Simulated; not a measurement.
# EuF₂: zone-centre modes as displacements

EuF₂, cubic, space group Fm3̄m (No. 225), a = 5.806 Å. Drawn are two of the zone-centre modes. The arrows give direction and relative size of each atom's displacement. Modes computed with PBEsol+U by linear response (a plane-wave cutoff of 420 eV and 8 × 8 × 8 k-points), at the computed lattice constants.

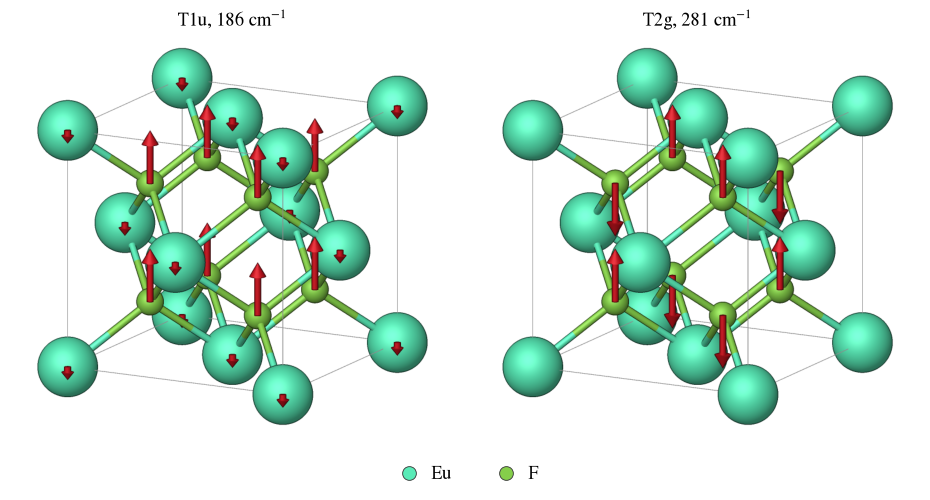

- The T1u mode at 186 cm⁻¹ is threefold, so the motion can also point elsewhere; in it F has 80 % of the kinetic energy.
- The T2g mode at 281 cm⁻¹ is threefold, so the motion can also point elsewhere; in it only F atoms move.

The run is spin-polarised and ferromagnetic; other magnetic orders weren't compared here.

Measured cost: 81 s on 4 threads of Intel Xeon at 2.50GHz (Skylake/Cascade Lake), shared host (DFPT phonons, PBEsol+U, spin-polarised, EuF2, 3 atoms, k-mesh 8×8×8, cutoff 420 eV).
